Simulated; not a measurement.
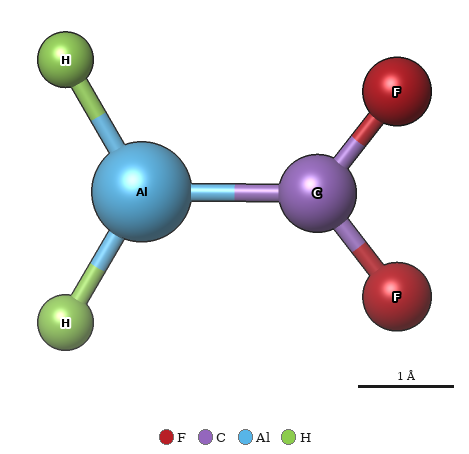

**Figure 1.** The structure as given in the input (ball-and-stick view, seen on its broad side). Sticks mark near contacts.

# Run report: CH2AlF2 (charge −1), single-point calculation

System: CH2AlF2, charge −1.
Method: RKS r2SCAN-D4/def2-TZVPPD.

The geometry comes from this level: PBE0-D4/def2-TZVPD.

**Input file**
```yaml
crystal:
  periodic: [false, false, false]
  atoms:
    - {symbol: F, position_ang: [1.045090, -0.923712, 1.523321]}
    - {symbol: C, position_ang: [0.404270, -0.756990, 0.318557]}
    - {symbol: F, position_ang: [0.505483, -1.979794, -0.301450]}
    - {symbol: Al, position_ang: [-0.414650, 0.776280, -0.326652]}
    - {symbol: H, position_ang: [-1.115712, 0.765697, -1.775642]}
    - {symbol: H, position_ang: [-0.424482, 2.118520, 0.561866]}
basis:
  gaussian: {orbitals: "def2-TZVPPD.json"}
total_charge: -1
hamiltonian: {xc: r2scan, dispersion: d4}
```

Command:
```bash
dft run in.yaml --threads 2 --pin off --events-out ev --progress --plain --max-ram 4352MiB
```

**What the program printed**
```
Functional definition: r2SCAN
  name "r2SCAN"
  cite "Furness, Kaplan, Ning, Perdew & Sun, J. Phys. Chem. Lett. 11, 8208 (2020) doi:10.1021/acs.jpclett.0c02405"
  cite "Furness, Kaplan, Ning, Perdew & Sun, J. Phys. Chem. Lett. 11, 9248 (2020) doi:10.1021/acs.jpclett.0c03077"
  parent r2scan
  parameter k0 = 0.174
  parameter k1 = 0.065
  parameter a1 = 4.9479
  exchange = r2scan_x(k0 = k0, k1 = k1, a1 = a1)
  correlation = r2scan_c
987 factors; their error is unknown
mean field evaluation 1: about -13091.9456 eV, gradient 5.0e1 eV
mean field evaluation 2: about -13076.3997 eV, gradient 1.0e2 eV
mean field evaluation 4: about -13098.4647 eV, gradient 1.3e1 eV
mean field evaluation 8: about -13098.9501 eV, gradient 3.1e-1 eV
mean field evaluation 16: about -13098.9502 eV, gradient 1.6e-5 eV
mean field -13098.95016259 eV, -481.3775396880 hartree, gradient 1.6e-5 eV, S^2 0.000000; 0 other end points of the search recorded, 0 dependent functions left out
reference -13098.95018037 eV, -481.3775403414 hartree; 20, 20 occupied and 179, 179 virtual orbitals, 987 factors
Total energy: -13098.97451342 eV, -481.3784345644 hartree
```

**Key numbers**

| quantity | value |
| --- | --- |
| outcome | converged |
| total energy | −13098.9745 eV |
| mean-field energy | −13098.9502 eV |
| dispersion energy | −0.0243 eV |
| SCF solution under orbital rotations | stable |
| hardware | 2 threads of Arm Neoverse N1, 23 GiB of memory available, shared host |
| wall time | 7.5 s (CPU time 14 s) |
| peak memory | 0.41 GiB |
